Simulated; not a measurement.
## Run report: K, geometry relaxation (part 1 of 2)

K (Fm-3m, 1 atom in the cell), computed with DFT r2SCAN, scalar-relativistic, plane waves, PAW, no spin polarisation.

The structure was made by swapping elements on the sites of another compound; it need not be a known phase. It belongs to a series of runs on one base structure; here: Li -> K on all its sites, cell and atoms relaxed.

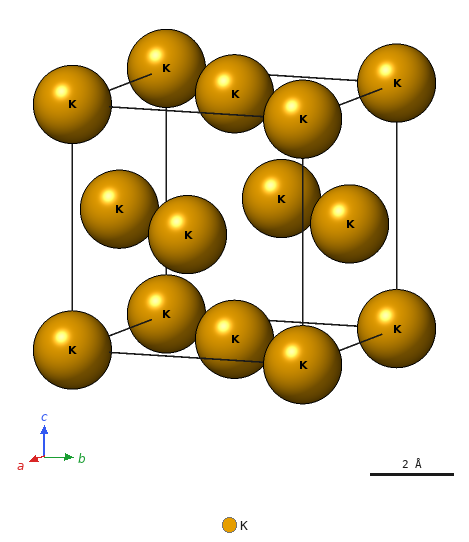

*The structure as given in the input (spheres-only view of the cell 4 times as large as that of the calculation, set on its symmetry axes, seen at an oblique angle). An atom can appear more than once, as a periodic image.*

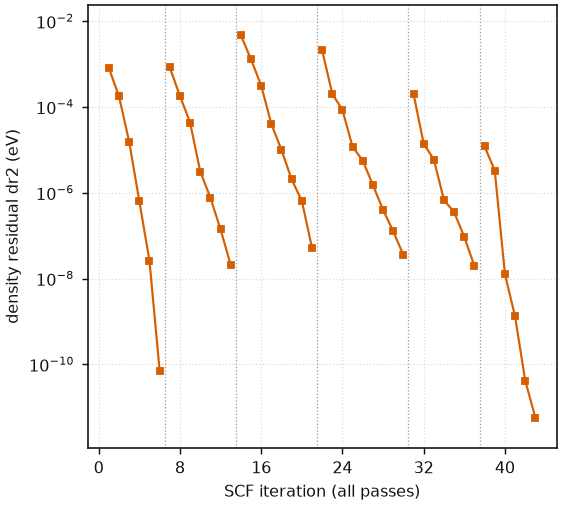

*Convergence of the self-consistent field: density residual dr2 against the SCF iteration. The dotted lines part the SCF passes of the relaxation: geometry steps, rejected trials and re-solves on a re-selected basis.*

The 6 passes take 6 to 9 iterations each, 43 in all.

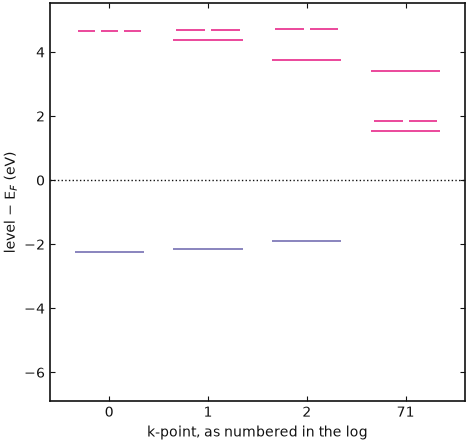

*Kohn–Sham levels near the Fermi level (dotted) at the few k-points that the log prints; levels within 0.02 eV of each other stand side by side.*

The system is metallic on the full mesh.

The input that produced these results follows, with the program's output.

### Input
```yaml
crystal:
  lattice:
    - [0.0, 3.0108034235, 3.0108034235]
    - [3.0108034235, 0.0, 3.0108034235]
    - [3.0108034235, 3.0108034235, 0.0]
  atoms:
    - { symbol: K, position: [0.0, 0.0, 0.0] }
basis:
  ecutwfc: 500
kpoints:
  mp_grid: { grid: [12, 12, 12] }
hamiltonian:
  xc: r2scan
scf:
  occupations: { method: gaussian, width: 0.1 }
output:
  forces: true
  stress: true
  eigenvalues: true
relax:
  adjacent_minimum: "off"
  f_tol: 0.01
  max_steps: 60
  cell: { stress_tol: 0.1 }
```

Command:
```bash
dft run input.yaml --threads 1 --pin off --max-ram 2560MiB --backend cpu --events-out ev --progress --plain --runs-dir out
```

### Log
```
Engine: dft, aarch64-unknown-linux-gnu
Pseudopotentials: kind: paw
Pseudopotential: K, paw, valence charge 9, recommended cutoff 500 eV (meta_gga), K.paw
Functional definition: r2SCAN
  parameter k0 = 0.174
  parameter k1 = 0.065
  parameter a1 = 4.9479
  exchange = r2scan_x(k0 = k0, k1 = k1, a1 = a1)
  correlation = r2scan_c
Crystal: 1 atoms, lattice volume = 54.585 Å³
Basis set: ecut = 500 eV, 1411 PW (Γ), exchange–correlation on 128×128×128 points (64 copies of the dense FFT grid, shifted against one another)
Bands: 9, of which v1, the nominal top of the filled ones, is band 5 counted from 1 (4 counted from 0)
Symmetry: 48 space group operations
Space group: Fm-3m (ITA 225), of the structure as read, at distance tolerance 3.8e-5 Å
k-points: 72 of 1728
Non-local potential: K, projectors of the file, l = 0: 3, l = 1: 2, l = 2: 2
PAW form: soft (Blöchl's): semilocal exchange-correlation on the pseudo side does not see the compensation charge
PAW frozen core: K, regenerated for the run's functional (the file was generated under x = pbe(κ = 0.804, μ = 0.2195149727645171), c = pbe(β = 0.06672455060314922))
PAW one-centre angular grid: K, 302 points (default); XC on 160 Gauss nodes
Initial density: superposition of atomic densities (neutral atoms: chi_scale 0, normalization atom), corrected by the library's trained network
Initial wavefunctions: pseudopotential atomic-orbital guess
Functional: x = r2scan, c = r2scan; τ floored in thin density (d = 2e-4 eV/Å³)
SCF iter   1: F=—  HF=-1542.361953 eV  |F-HF|=—  |Δ(HF+E_count)|=         —  Δρ=2.42e-3  dr2=8.11e-4  dr2_τ=2.05e-4  ethr=1.77e-3  ⟨swp⟩=5.0  Hψ=4746  notcnv=0
preconditioner: auto → none  [insulator: Δε(μ)=0.102 eV  Ē_g=4.875 eV  σ=0.100 eV  W_gap=0.53  n_scr=8 (ndim 8)  ℏωp=5.0 eV  f_vac=0.000  D(μ)=0.65/eV (n_scr^D=0)  ε∞_Penn≈2.1]
SCF iter   2: F=—  HF=-1542.364551 eV  |F-HF|=—  |Δ(HF+E_count)|=   2.60e-3  Δρ=1.14e-3  dr2=1.77e-4  dr2_τ=3.22e-5  ethr=9.01e-6  ⟨swp⟩=2.0  Hψ=1759  notcnv=0  defer=21
SCF iter   3: F=—  HF=-1542.364730 eV  |F-HF|=—  |Δ(HF+E_count)|=   1.79e-4  Δρ=2.49e-4  dr2=1.55e-5  dr2_τ=1.11e-5  ethr=1.97e-6  ⟨swp⟩=2.6  Hψ=958  notcnv=0  defer=21
SCF iter   4: F=—  HF=-1542.364737 eV  |F-HF|=—  |Δ(HF+E_count)|=   6.74e-6  Δρ=4.12e-5  dr2=6.40e-7  dr2_τ=1.88e-7  ethr=1.72e-7  ⟨swp⟩=2.0  Hψ=883  notcnv=0  defer=21
iter 5 did not close the SCF: its close was put off for the readings that it lacked (scf_convergence_deferred on its scf_iter line)
SCF iter   5: F=-1542.364738 eV  HF=-1542.364738 eV  |F-HF|=2.43e-9  |Δ(HF+E_count)|=   5.41e-7  Δρ=7.14e-6  dr2=2.59e-8  dr2_τ=6.96e-9  ethr=7.11e-9  ⟨swp⟩=2.0  Hψ=956  notcnv=0  defer=21
SCF iter   6: F=-1542.364738 eV  HF=-1542.364738 eV  |F-HF|=1.30e-11  |Δ(HF+E_count)|=   1.10e-8  Δρ=4.37e-7  dr2=7.12e-11  dr2_τ=1.45e-10  ethr=2.88e-10  ⟨swp⟩=3.1  Hψ=2666  notcnv=0
SCF 1 converged in 6 iterations: F = -1542.364738 eV  dr2 = 7.12e-11
  greatest PAW one-centre occupation: 0.990 electrons in one spin orbital (limit 2), on the K atom at site 0 (counted from 0), in its partial waves of l = 0
relax step   1: F+E_penalty+E_count = -1542.36473759 eV  Δ(F+E_penalty+E_count) = +0.000e0 eV  max|allowed force component| = 0.000e0 eV/Å  Δτ_max = 0.0000 Å  P = +2.189 GPa  Ω = 54.585 Å³  (6 SCF iters, dr2 threshold 1.00e-7 eV, accepted)
Crystal: 1 atoms, lattice volume = 57.966 Å³
Basis set: ecut = 500 eV, 1459 PW (Γ), exchange–correlation on 128×128×128 points (64 copies of the dense FFT grid, shifted against one another)
Initial density: handed on by an earlier stage of this run
Initial wavefunctions: those handed on with the density
iter 1 solved again at ethr=8.57e-6 eV; its pass at ethr=3.10e-3 eV (dr2=7.71e-4 eV) is discarded
SCF iter   1: F=—  HF=-1542.351845 eV  |F-HF|=—  |Δ(HF+E_count)|=         —  Δρ=9.96e-4  dr2=8.34e-4  dr2_τ=1.66e-2  ethr=8.57e-6  ⟨swp⟩=1.9  Hψ=5502  notcnv=0
preconditioner: auto → none  [insulator: Δε(μ)=0.104 eV  Ē_g=4.756 eV  σ=0.100 eV  W_gap=0.53  n_scr=8 (ndim 8)  ℏωp=4.9 eV  f_vac=0.000  D(μ)=0.66/eV (n_scr^D=0)  ε∞_Penn≈2.1]
SCF iter   2: F=—  HF=-1542.404425 eV  |F-HF|=—  |Δ(HF+E_count)|=   5.26e-2  Δρ=6.33e-4  dr2=1.81e-4  dr2_τ=8.32e-5  ethr=8.57e-6  ⟨swp⟩=2.0  Hψ=1298  notcnv=0
SCF iter   3: F=—  HF=-1542.404427 eV  |F-HF|=—  |Δ(HF+E_count)|=   2.05e-6  Δρ=3.16e-4  dr2=4.31e-5  dr2_τ=5.31e-6  ethr=2.02e-6  ⟨swp⟩=2.2  Hψ=976  notcnv=0
SCF iter   4: F=—  HF=-1542.404428 eV  |F-HF|=—  |Δ(HF+E_count)|=   1.14e-6  Δρ=6.86e-5  dr2=3.13e-6  dr2_τ=2.48e-7  ethr=4.79e-7  ⟨swp⟩=2.0  Hψ=976  notcnv=0
SCF iter   5: F=—  HF=-1542.404428 eV  |F-HF|=—  |Δ(HF+E_count)|=   1.29e-7  Δρ=3.57e-5  dr2=7.65e-7  dr2_τ=7.35e-8  ethr=3.48e-8  ⟨swp⟩=2.1  Hψ=904  notcnv=0
SCF iter   6: F=—  HF=-1542.404428 eV  |F-HF|=—  |Δ(HF+E_count)|=   1.03e-7  Δρ=1.54e-5  dr2=1.40e-7  dr2_τ=1.46e-8  ethr=8.50e-9  ⟨swp⟩=2.0  Hψ=976  notcnv=0
SCF iter   7: F=-1542.404428 eV  HF=-1542.404428 eV  |F-HF|=5.63e-9  |Δ(HF+E_count)|=   1.22e-9  Δρ=5.92e-6  dr2=2.07e-8  dr2_τ=2.27e-9  ethr=1.11e-9  ⟨swp⟩=4.6  Hψ=3314  notcnv=0
SCF 2 converged in 7 iterations: F = -1542.404428 eV  dr2 = 2.07e-8
relax step   2: F+E_penalty+E_count = -1542.40442815 eV  Δ(F+E_penalty+E_count) = -3.969e-2 eV  max|allowed force component| = 0.000e0 eV/Å  Δτ_max = 0.0000 Å  P = +1.616 GPa  Ω = 57.966 Å³  energy of the carried Pulay correction = -2.080e-4 eV  (7 SCF iters, dr2 threshold 1.00e-7 eV, accepted)
Crystal: 1 atoms, lattice volume = 66.678 Å³
Basis set: ecut = 500 eV, 1687 PW (Γ), exchange–correlation on 128×128×128 points (64 copies of the dense FFT grid, shifted against one another)
iter 1 solved again at ethr=5.12e-5 eV; its pass at ethr=3.10e-3 eV (dr2=4.61e-3 eV) is discarded
SCF iter   1: F=—  HF=-1542.207171 eV  |F-HF|=—  |Δ(HF+E_count)|=         —  Δρ=2.35e-3  dr2=4.68e-3  dr2_τ=9.26e-2  ethr=5.12e-5  ⟨swp⟩=1.0  Hψ=5580  notcnv=0
preconditioner: auto → none  [insulator: Δε(μ)=0.100 eV  Ē_g=4.510 eV  σ=0.100 eV  W_gap=0.51  n_scr=14 (ndim 8)  ℏωp=4.5 eV  f_vac=0.000  D(μ)=0.69/eV (n_scr^D=0)  ε∞_Penn≈2.0]
SCF iter   2: F=—  HF=-1542.462600 eV  |F-HF|=—  |Δ(HF+E_count)|=   2.55e-1  Δρ=1.58e-3  dr2=1.29e-3  dr2_τ=5.91e-4  ethr=5.12e-5  ⟨swp⟩=2.1  Hψ=1301  notcnv=0
SCF iter   3: F=—  HF=-1542.462355 eV  |F-HF|=—  |Δ(HF+E_count)|=   2.45e-4  Δρ=8.05e-4  dr2=3.16e-4  dr2_τ=4.66e-5  ethr=1.43e-5  ⟨swp⟩=2.0  Hψ=908  notcnv=0
SCF iter   4: F=—  HF=-1542.462308 eV  |F-HF|=—  |Δ(HF+E_count)|=   4.72e-5  Δρ=2.45e-4  dr2=4.03e-5  dr2_τ=4.11e-6  ethr=3.51e-6  ⟨swp⟩=2.0  Hψ=976  notcnv=0
SCF iter   5: F=—  HF=-1542.462301 eV  |F-HF|=—  |Δ(HF+E_count)|=   6.87e-6  Δρ=1.24e-4  dr2=9.94e-6  dr2_τ=9.67e-7  ethr=4.48e-7  ⟨swp⟩=2.0  Hψ=904  notcnv=0
SCF iter   6: F=—  HF=-1542.462299 eV  |F-HF|=—  |Δ(HF+E_count)|=   2.63e-6  Δρ=5.70e-5  dr2=2.05e-6  dr2_τ=2.39e-7  ethr=1.10e-7  ⟨swp⟩=2.0  Hψ=961  notcnv=0
SCF iter   7: F=—  HF=-1542.462298 eV  |F-HF|=—  |Δ(HF+E_count)|=   3.78e-7  Δρ=3.21e-5  dr2=6.49e-7  dr2_τ=8.36e-8  ethr=2.28e-8  ⟨swp⟩=1.9  Hψ=829  notcnv=0
SCF iter   8: F=-1542.462298 eV  HF=-1542.462298 eV  |F-HF|=2.67e-8  |Δ(HF+E_count)|=   1.27e-7  Δρ=9.14e-6  dr2=5.29e-8  dr2_τ=6.87e-9  ethr=1.11e-9  ⟨swp⟩=2.5  Hψ=2348  notcnv=0
SCF 3 converged in 8 iterations: F = -1542.462298 eV  dr2 = 5.29e-8
relax step   3: F+E_penalty+E_count = -1542.46229804 eV  Δ(F+E_penalty+E_count) = -5.787e-2 eV  max|allowed force component| = 0.000e0 eV/Å  Δτ_max = 0.0000 Å  P = +0.626 GPa  Ω = 66.678 Å³  energy of the carried Pulay correction = -6.910e-4 eV  (8 SCF iters, dr2 threshold 1.00e-7 eV, accepted)
Crystal: 1 atoms, lattice volume = 73.658 Å³
Basis set: ecut = 500 eV, 1893 PW (Γ), exchange–correlation on 128×128×128 points (64 copies of the dense FFT grid, shifted against one another)
iter 1 solved again at ethr=2.34e-5 eV; its pass at ethr=3.10e-3 eV (dr2=2.10e-3 eV) is discarded
```

Run time: the r2SCAN cell relaxation behind this took 37 s (wall time) on one thread of Arm Neoverse V2, with a peak memory of 0.56 GiB. The host was shared, so the time is rough. The program was a development build.
